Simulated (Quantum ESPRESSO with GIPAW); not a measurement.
# CH6FN: NMR parameters from first principles

Wanted: NMR shieldings for each site of CH6FN.

Program: Quantum ESPRESSO with GIPAW 8.0dev (patched build). Level of theory: DFT, PBEsol, plane-wave PAW (pslibrary 1.0.0 recipes), scalar-relativistic, GIPAW; a patched development version of the program. Results are calculated unless marked as measured.

**1. The starting structure**

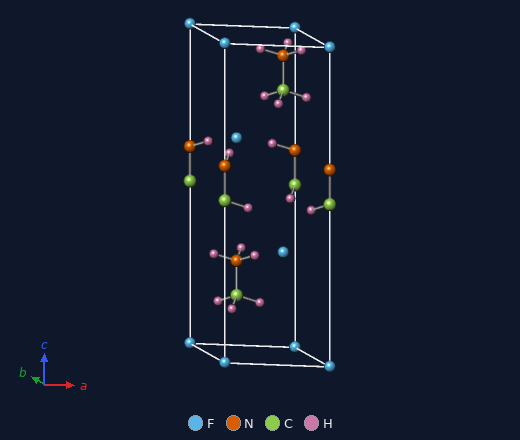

The starting structure, seen slightly off an axis (fluorine blue, nitrogen orange, carbon green, hydrogen pink). This picture shows the conventional cell, with its axes. Some periodic images of atoms are drawn too.

Coordinates:

```cif
data_structure
_symmetry_space_group_name_H-M 'P 1'
_symmetry_Int_Tables_number 1
_cell_length_a 5.2363
_cell_length_b 5.2363
_cell_length_c 5.2363
_cell_angle_alpha 50.733
_cell_angle_beta 50.733
_cell_angle_gamma 50.733
_cell_volume 79.33
loop_
_atom_site_label
_atom_site_type_symbol
_atom_site_fract_x
_atom_site_fract_y
_atom_site_fract_z
_atom_site_occupancy
F1 F 0.99832 0.99832 0.99832 1
N2 N 0.38289 0.38289 0.38289 1
C3 C 0.49125 0.49125 0.49125 1
H4 H 0.65210 0.25363 0.65210 1
H5 H 0.65210 0.65210 0.25363 1
H6 H 0.61661 0.22729 0.22729 1
H7 H 0.25363 0.65210 0.65210 1
H8 H 0.22729 0.22729 0.61661 1
H9 H 0.22729 0.61661 0.22729 1
```

The cell is a computed entry of the Materials Project; it need not be the form that is stable at ambient conditions.

This structure had its atoms relaxed beforehand (DFT, PBEsol, plane-wave PAW (pslibrary 1.0.0 recipes), Quantum ESPRESSO with GIPAW), starting from the database entry, since shieldings follow bond lengths closely.

**2. Self-consistent run**

The shielding is a linear response of the occupied states, which this run provides. It is converged far beyond what an energy needs, since the response uses the wavefunctions themselves. No empty states are asked for: the response is solved without them. The mesh has a spacing of 0.43 Å⁻¹ at most. The PAW files were made with ld1.x from the pslibrary 1.0.0 recipes, with GIPAW reconstruction switched on (the recipe of F slightly mended, as the packaged one fails to give a sound file).

Contents of scf.in:

```
&control
  calculation = 'scf'
  prefix = 'x'
  outdir = './tmp/'
  pseudo_dir = './'
/
&system
  ibrav = 0
  nat = 9
  ntyp = 4
  ecutwfc = 55
  ecutrho = 340
  nbnd = 11
/
&electrons
  conv_thr = 1.0d-10
  mixing_beta = 0.7
  electron_maxstep = 100
/
ATOMIC_SPECIES
  F 18.998 F.pbesol-n-kjpaw_psl.1.0.0-gipaw.UPF
  N 14.007 N.pbesol-n-kjpaw_psl.1.0.0-gipaw.UPF
  C 12.011 C.pbesol-n-kjpaw_psl.1.0.0-gipaw.UPF
  H 1.008 H.pbesol-kjpaw_psl.1.0.0-gipaw.UPF
CELL_PARAMETERS angstrom
  2.24327493 1.29515538 4.55075377
  -2.24327493 1.29515538 4.55075377
  0.00000000 -2.59031076 4.55075377
ATOMIC_POSITIONS crystal
  F 0.99831785 0.99831785 0.99831785
  N 0.38288819 0.38288819 0.38288819
  C 0.49124737 0.49124737 0.49124737
  H 0.65209879 0.25363370 0.65209879
  H 0.65209879 0.65209879 0.25363370
  H 0.61660854 0.22728588 0.22728588
  H 0.25363370 0.65209879 0.65209879
  H 0.22728588 0.22728588 0.61660854
  H 0.22728588 0.61660854 0.22728588
K_POINTS automatic
  4 4 4 0 0 0
```

On the command line:

```bash
$ mpirun -np 4 pw.x -nk 4 -in scf.in > scf.out
```

Log:

```text
[...]
as large as its charge; the limit is 4.5
     Functions over the limit replaced by smooth ones with the moment of the charge, as mend_augmentation asks: 2
     This moves results (see INPUT_PW). Waves and levels in the save fit builds from 8.0dev_s219 on
     using ibrav=0 with symmetry is DISCOURAGED, use correct ibrav instead

     bravais-lattice index     =            0
     lattice parameter (alat)  =       9.8952  a.u.
     unit-cell volume          =     535.3472 (a.u.)^3
     number of atoms/cell      =            9
     number of atomic types    =            4
     number of electrons       =        22.00
     number of Kohn-Sham states=           11
     kinetic-energy cutoff     =      55.0000  Ry
     charge density cutoff     =     340.0000  Ry
     scf convergence threshold =      1.0E-10
     mixing beta               =       0.7000
     number of iterations used =            8  plain     mixing
     Exchange-correlation= SLA-PW-PSX-PSC
                           (   1   4  10   8   0   0   0)
[...]
F                 7.00    18.99800     F ( 1.00)
     N                 5.00    14.00700     N ( 1.00)
     C                 4.00    12.01100     C ( 1.00)
     H                 1.00     1.00800     H ( 1.00)

      6 Sym. Ops. (no inversion) found
[...]
number of k points=    13
[...]
Dense  grid:    56679 G-vectors     FFT dimensions: (  60,  60,  60)

     Smooth grid:    29483 G-vectors     FFT dimensions: (  48,  48,  48)

     Check: negative core charge=   -0.000006

     Initial potential from superposition of free atoms

     starting charge      21.9999, renormalised to      22.0000
     Starting wfcs are   18 randomized atomic wfcs

     Self-consistent Calculation

     iteration #  1     ecut=    55.00 Ry     beta= 0.70
     Davidson diagonalization with overlap
     ethr =  1.00E-02,  avg # of iterations =  2.0

     total energy              =    -111.61841321 Ry
     estimated scf accuracy    <       0.78683239 Ry

     iteration #  2     ecut=    55.00 Ry     beta= 0.70
     Davidson diagonalization with overlap
     ethr =  3.58E-03,  avg # of iterations =  2.0

     total energy              =    -111.79625627 Ry
     estimated scf accuracy    <       0.29083020 Ry

     iteration #  3     ecut=    55.00 Ry     beta= 0.70
     Davidson diagonalization with overlap
     ethr =  1.32E-03,  avg # of iterations =  2.0

     total energy              =    -111.84765822 Ry
     estimated scf accuracy    <       0.02003577 Ry

[...]
total energy              =    -111.85443251 Ry
[...]
iteration # 11     ecut=    55.00 Ry     beta= 0.70
     Davidson diagonalization with overlap
     ethr =  4.72E-11,  avg # of iterations =  2.0

     total energy              =    -111.85443251 Ry
     estimated scf accuracy    <          1.4E-10 Ry

     iteration # 12     ecut=    55.00 Ry     beta= 0.70
     Davidson diagonalization with overlap
     ethr =  6.58E-13,  avg # of iterations =  4.5

     End of self-consistent calculation
     [one-electron energies left out]

!    total energy              =    -111.85443251 Ry
     total all-electron energy =      -391.375992 Ry
     estimated scf accuracy    <          3.4E-11 Ry

     The total energy is the sum of the following terms:
     one-electron contribution =     -64.77671495 Ry
     hartree contribution      =      40.55287826 Ry
     xc contribution           =     -23.90105823 Ry
     ewald contribution        =     -39.50380484 Ry
     one-center paw contrib.   =     -24.22573275 Ry

     convergence has been achieved in  12 iterations
[...]
JOB DONE.
```

Run time: 9.8 s. Hardware: 4 MPI ranks of Arm Neoverse V1, shared host; peak memory 0.42 GiB; 39 s of CPU time.

It converged in 12 cycles to an estimated accuracy of 3e-11 Ry, on 13 irreducible k-points.

**3. Magnetic response**

A uniform field breaks periodicity, so gipaw.x applies it as a wave of small q and takes the limit. It solves for the first-order states, builds the induced current and gets the field at each nucleus by Biot–Savart; the PAW spheres add what the smooth waves miss near the nuclei. pawproj makes the reconstruction use the PAW data sets' own projectors.

Contents of nmr.in:

```
&inputgipaw
  job = 'nmr'
  prefix = 'x'
  tmp_dir = './tmp/'
  restart_mode = 'from_scratch'
  verbosity = 'low'
  q_gipaw = 0.01
  spline_ps = .true.
  conv_threshold = 1.0d-11
  use_nmr_macroscopic_shape = .false.
  pawproj(1) = .true.
  pawproj(2) = .true.
  pawproj(3) = .true.
  pawproj(4) = .true.
/
```

On the command line:

```bash
$ mpirun -np 4 gipaw.x -in nmr.in > nmr.out
```

Log:

```text
[banner, memory and clock lines left out]
[a note of our patched build left out]

     Parallelizing q-star over 1 images

     IMPORTANT: XC functional enforced from input :
     Exchange-correlation= PBESOL
                           (   1   4  10   8   0   0   0)
     Any further DFT definition will be discarded
     Please, verify this is what you really want

     In N.pbesol-n-kjpaw_psl.1.0.0-gipaw.UPF the largest augmentation function (projectors 1 and 4, L = 1) is 9.4 times
     as large as its charge; the limit is 4.5
     Functions over the limit replaced by smooth ones with the moment of the charge, as in the saved run: 2

     Check: negative core charge=   -0.000006
[...]
projs nearly linearly dependent: l=0  n1,n2= 1, 2  s=  0.99970544
[...]
WARNING: some symmetry operations do not permute x, y and z, so the susceptibility and the shape term are
     wrong: all shieldings move alike (in wurtzite BN nosym gave 13 and 6 ppm more at 3 and 6 points an axis).
     Run pw.x with nosym, and raise the mesh until the susceptibility stays

     alpha_pv=     38.5603 eV

     spline_ps is .false., expect some extrapolation errors

     q-space interpolation up to    66.00 Rydberg

     GIPAW job: nmr
     NMR macroscopic correction: no
[...]
Computing the magnetic susceptibility     isolve=0    ethr=  0.1000E-10
     Starting from scratch
     k-point #    1 of    13      pool #  1    cpu time:       0.7
[...]
End of magnetic susceptibility calculation

     f-sum rule (1st term):
           -20.3351         -0.0000         -0.0000
            -0.0000        -20.3351          0.0000
             0.0000         -0.0000        -20.3412

     f-sum rule (2nd term):
            -0.5061          0.0000          0.0000
            -0.0000         -0.5061          0.0000
             0.0000          0.0000         -0.4997

     f-sum rule (should be   -20.8383):
           -20.8412         -0.0000         -0.0000
            -0.0000        -20.8412          0.0000
             0.0000         -0.0000        -20.8409

[... susceptibilities left out ...]
     Contributions to the NMR chemical shifts: -------------------------------

     Macroscopic shape contribution in ppm:                    0.00
             0.0000          0.0000          0.0000
             0.0000          0.0000          0.0000
             0.0000          0.0000          0.0000

     Core contribution in ppm:

     Atom  1  F   pos: (  0.000000 -0.000000  2.602838)  core sigma:         305.83
     Atom  2  N   pos: (  0.000000 -0.000000  0.998275)  core sigma:         235.22
     Atom  3  C   pos: (  0.000000  0.000000  1.280792)  core sigma:         199.99
     Atom  4  H   pos: (  0.170705 -0.098557  1.353871)  core sigma:           0.00
     Atom  5  H   pos: ( -0.000000  0.197113  1.353871)  core sigma:           0.00
     Atom  6  H   pos: (  0.166788  0.096295  0.930935)  core sigma:           0.00
     Atom  7  H   pos: ( -0.170705 -0.098557  1.353871)  core sigma:           0.00
     Atom  8  H   pos: (  0.000000 -0.192591  0.930935)  core sigma:           0.00
     Atom  9  H   pos: ( -0.166788  0.096295  0.930935)  core sigma:           0.00

     Bare contribution in ppm:

     Atom  1  F   pos: (  0.000000 -0.000000  2.602838)  bare sigma:          86.93
[...]
Atom  2  N   pos: (  0.000000 -0.000000  0.998275)  bare sigma:          41.48
[...]
Atom  3  C   pos: (  0.000000  0.000000  1.280792)  bare sigma:          -2.73
[...]
Atom  4  H   pos: (  0.170705 -0.098557  1.353871)  bare sigma:          20.72
[...]
Atom  5  H   pos: ( -0.000000  0.197113  1.353871)  bare sigma:          20.72
[...]
Atom  6  H   pos: (  0.166788  0.096295  0.930935)  bare sigma:          13.72
[...]
Atom  7  H   pos: ( -0.170705 -0.098557  1.353871)  bare sigma:          20.72
[...]
Atom  8  H   pos: (  0.000000 -0.192591  0.930935)  bare sigma:          13.72
[...]
Atom  9  H   pos: ( -0.166788  0.096295  0.930935)  bare sigma:          13.72
[...]
Diamagnetic contribution in ppm:

     Atom  1  F   pos: (  0.000000 -0.000000  2.602838)  dia sigma:          42.81
[...]
Atom  2  N   pos: (  0.000000 -0.000000  0.998275)  dia sigma:           7.33
[...]
Atom  3  C   pos: (  0.000000  0.000000  1.280792)  dia sigma:           4.72
[...]
Atom  4  H   pos: (  0.170705 -0.098557  1.353871)  dia sigma:           1.09
[...]
Atom  5  H   pos: ( -0.000000  0.197113  1.353871)  dia sigma:           1.09
[...]
Atom  6  H   pos: (  0.166788  0.096295  0.930935)  dia sigma:           0.93
[...]
Atom  7  H   pos: ( -0.170705 -0.098557  1.353871)  dia sigma:           1.09
[...]
Atom  8  H   pos: (  0.000000 -0.192591  0.930935)  dia sigma:           0.93
[...]
Atom  9  H   pos: ( -0.166788  0.096295  0.930935)  dia sigma:           0.93
[...]
Paramagnetic contribution in ppm:

     Atom  1  F   pos: (  0.000000 -0.000000  2.602838)  para sigma:         150.73
[...]
Atom  2  N   pos: (  0.000000 -0.000000  0.998275)  para sigma:         -30.33
[...]
Atom  3  C   pos: (  0.000000  0.000000  1.280792)  para sigma:         -33.77
[...]
Atom  4  H   pos: (  0.170705 -0.098557  1.353871)  para sigma:           0.00
[...]
Atom  5  H   pos: ( -0.000000  0.197113  1.353871)  para sigma:           0.00
[...]
Atom  6  H   pos: (  0.166788  0.096295  0.930935)  para sigma:           0.00
[...]
Atom  7  H   pos: ( -0.170705 -0.098557  1.353871)  para sigma:           0.00
[...]
Atom  8  H   pos: (  0.000000 -0.192591  0.930935)  para sigma:           0.00
[...]
Atom  9  H   pos: ( -0.166788  0.096295  0.930935)  para sigma:           0.00
[...]
Paramagnetic US occ-occ contribution in ppm:

     Atom  1  F   pos: (  0.000000 -0.000000  2.602838)  para_oo sigma:          -0.26
[...]
Atom  2  N   pos: (  0.000000 -0.000000  0.998275)  para_oo sigma:          -0.34
[...]
Atom  3  C   pos: (  0.000000  0.000000  1.280792)  para_oo sigma:          -0.06
[...]
Atom  4  H   pos: (  0.170705 -0.098557  1.353871)  para_oo sigma:           0.00
[...]
Atom  5  H   pos: ( -0.000000  0.197113  1.353871)  para_oo sigma:           0.00
[...]
Atom  6  H   pos: (  0.166788  0.096295  0.930935)  para_oo sigma:           0.00
[...]
Atom  7  H   pos: ( -0.170705 -0.098557  1.353871)  para_oo sigma:           0.00
[...]
Atom  8  H   pos: (  0.000000 -0.192591  0.930935)  para_oo sigma:           0.00
[...]
Atom  9  H   pos: ( -0.166788  0.096295  0.930935)  para_oo sigma:           0.00
[...]
Paramagnetic US L_R Q_R contribution in ppm:

     Atom  1  F   pos: (  0.000000 -0.000000  2.602838)  para_lq sigma:        -320.55
[...]
Atom  2  N   pos: (  0.000000 -0.000000  0.998275)  para_lq sigma:         -47.60
[...]
Atom  3  C   pos: (  0.000000  0.000000  1.280792)  para_lq sigma:         -24.15
[...]
Atom  4  H   pos: (  0.170705 -0.098557  1.353871)  para_lq sigma:           0.00
[...]
Atom  5  H   pos: ( -0.000000  0.197113  1.353871)  para_lq sigma:           0.00
[...]
Atom  6  H   pos: (  0.166788  0.096295  0.930935)  para_lq sigma:           0.00
[...]
Atom  7  H   pos: ( -0.170705 -0.098557  1.353871)  para_lq sigma:           0.00
[...]
Atom  8  H   pos: (  0.000000 -0.192591  0.930935)  para_lq sigma:           0.00
[...]
Atom  9  H   pos: ( -0.166788  0.096295  0.930935)  para_lq sigma:           0.00
[...]
Total NMR chemical shifts in ppm: ---------------------------------------
     (adopting the Simpson convention for anisotropy and asymmetry)-----------

     Atom  1  F   pos: (  0.000000 -0.000000  2.602838)  Total sigma:         265.49
           307.5492         -0.0000         -0.0000
             0.0000        307.5492          0.0000
             0.0000          0.0000        181.3632

     F       1    anisotropy:   -126.19    eta:    0.0000
[...]
Atom  2  N   pos: (  0.000000 -0.000000  0.998275)  Total sigma:         205.76
           212.6470         -0.0000          0.0000
            -0.0000        212.6470          0.0000
             0.0000          0.0000        191.9843

     N       2    anisotropy:    -20.66    eta:    0.0000
[...]
Atom  3  C   pos: (  0.000000  0.000000  1.280792)  Total sigma:         144.00
           129.9421         -0.0000         -0.0000
            -0.0000        129.9421          0.0000
             0.0000          0.0000        172.1087

     C       3    anisotropy:     42.17    eta:    0.0000
[...]
Atom  4  H   pos: (  0.170705 -0.098557  1.353871)  Total sigma:          21.82
            22.4222         -2.6962          3.4801
            -2.6962         19.3089         -2.0092
             4.6034         -2.6578         23.7219

     H       4    anisotropy:     10.05    eta:    0.2133
[...]
Atom  5  H   pos: ( -0.000000  0.197113  1.353871)  Total sigma:          21.82
[... its tensor is left out ...]
     Atom  6  H   pos: (  0.166788  0.096295  0.930935)  Total sigma:          14.65
            25.1971         12.5449         -6.9445
            12.5449         10.7115         -4.0094
            -8.1720         -4.7181          8.0504

     H       6    anisotropy:     30.88    eta:    0.0865
[...]
Atom  7  H   pos: ( -0.170705 -0.098557  1.353871)  Total sigma:          21.82
[... its tensor is left out ...]
     Atom  8  H   pos: (  0.000000 -0.192591  0.930935)  Total sigma:          14.65
[... its tensor is left out ...]
     Atom  9  H   pos: ( -0.166788  0.096295  0.930935)  Total sigma:          14.65
[... its tensor is left out ...]
```

The job ended after 65 s (4 MPI ranks; peak memory 0.36 GiB; 4.4 min of CPU time).

The f-sum rule is met to 0.0029 of 20.8 (0.01 %). Converged shieldings require that this miss be small, but a small miss does not prove them. gipaw.x warns that with these symmetry operations the susceptibility and the shape term are unreliable; the other terms are not touched. This build smooths some augmentation functions of the files as it reads them, which, it says, moves results; by how much was not measured here.

From the symmetric part of each tensor, with principal values σ11 ≤ σ22 ≤ σ33: σ_iso is their mean, the span is σ33 − σ11 and the skew 3(σ_iso − σ22)/span. (gipaw.x prints an anisotropy in another convention.)

```csv
site,atom no.,atoms in cell,σ_iso (ppm),span (ppm),skew
F,1,1,265.5,126.2,-1.00
N,2,1,205.8,20.7,-1.00
C,3,1,144.0,42.2,1.00
H(1),4,3,21.82,10.77,0.73
H(2),6,3,14.65,31.77,0.89
```

The macroscopic shape term is switched off. For a spherical sample the valence susceptibility of this run would add about 5 ppm to every site, a rough estimate, since the susceptibility converges slowly and lacks part of the PAW terms, above all in hexagonal and trigonal cells. Differences within the crystal don't depend on it, but shieldings of different compounds can't be compared to better than a few ppm without it.

An axis of order three or more runs through F, N and C, so two principal values coincide and the skew is ±1. In this run the largest span is that of F (site symmetry 3m), with principal values 181.4, 307.5 and 307.5 ppm. On H(2) the most shielded direction lies along its short bond to N.

How the isotropic values are made up (ppm). The core part is that of the free atom's core; bare is the current of the smooth valence states; the last two are what the PAW spheres add to the diamagnetic and the paramagnetic current:

```csv
site,core,bare,"reconstruction, dia","reconstruction, para"
F,305.8,86.9,42.8,-170.1
N,235.2,41.5,7.3,-78.3
C,200.0,-2.7,4.7,-58.0
H(1),0.0,20.7,1.1,0.0
H(2),0.0,13.7,0.9,0.0
```

**4. From shieldings to shifts**

Spectra are read against a reference compound, and shifts rise as shieldings fall. A slope other than one corrects for the functional's tendency to overstate or understate differences of shielding. For ¹H and ⁷Li, with little paramagnetic shielding, slope and scatter come mostly from geometry, vibration and the shape term.

To turn shieldings into shifts, lines fitted to measured solids are used. 13C: δ = (162.2 − σ), zero at TMS, fitted to 5 measured values, from C, Li2CO3, MgCO3, Na2CO3 and SiC, with a scatter of 0.85 ppm r.m.s., on σ without the shape term; 1H: δ = (29.71 − σ) / 1.204, zero at TMS, fitted to 11 measured values, from Ca(BH4)2, Ca(OH)2, CsH2PO4, LiBH4, LiH, MgH2, NaH, NaOH and NH4H2PO4, with a scatter of 0.61 ppm r.m.s., with σ taken with the shape term of a sphere (5.5 ppm here). Kinds of site that fitted badly were split off after the misses were seen, so the scatter is that of the points kept.

Covalently bonded atoms count as neighbours within 1.18 times the sum of their radii. Otherwise a cation's neighbours lie within 1.2 times its shortest bond (1.3 for large cations, each anion's radius taken off where they differ), and an anion's are the cations that count it.

```csv
site,atom no.,atoms in cell,surroundings,bonds (Å),δ_iso (ppm)
F,1,1,accepts 3 H bonds,1.619,-
N,2,1,bound to C and 3 H,1.07 to 1.48,-
C,3,1,CNH3,1.10 to 1.48,18.3
H(1),4,3,bound to C,1.101,2.02
H(2),6,3,"bound to N, H bond to F at 1.62 Å",1.068,7.97
```

The 2 H sites spread over 7.16 ppm in shielding, from H(2) (least shielded) to H(1).

Simulated spectrum, 13C MAS at 25 kHz, 11.7 T (125.3 MHz), lines broadened by 0.8 ppm; rigid lattice, with dipolar and J couplings left out: a single narrow line at 18.3 ppm.

[end of part 1 of 2]

[Banner, clock, file and message-heading lines were taken out of the pw.x and gipaw.x logs.]

[Logs are printed without paths, hosts, clocks, repeated set-up lines and the standing remarks that a program may print on its own settings, such as how far it seeks lower states.]

[Hosts, paths, dates, database ids (printed as entryN), source tags and the programs' standing remarks are cut or masked in the printed files.]

[Where no reference line passes its bar on scatter, no shift is given, so a measured shift of this compound may stand uncompared.]
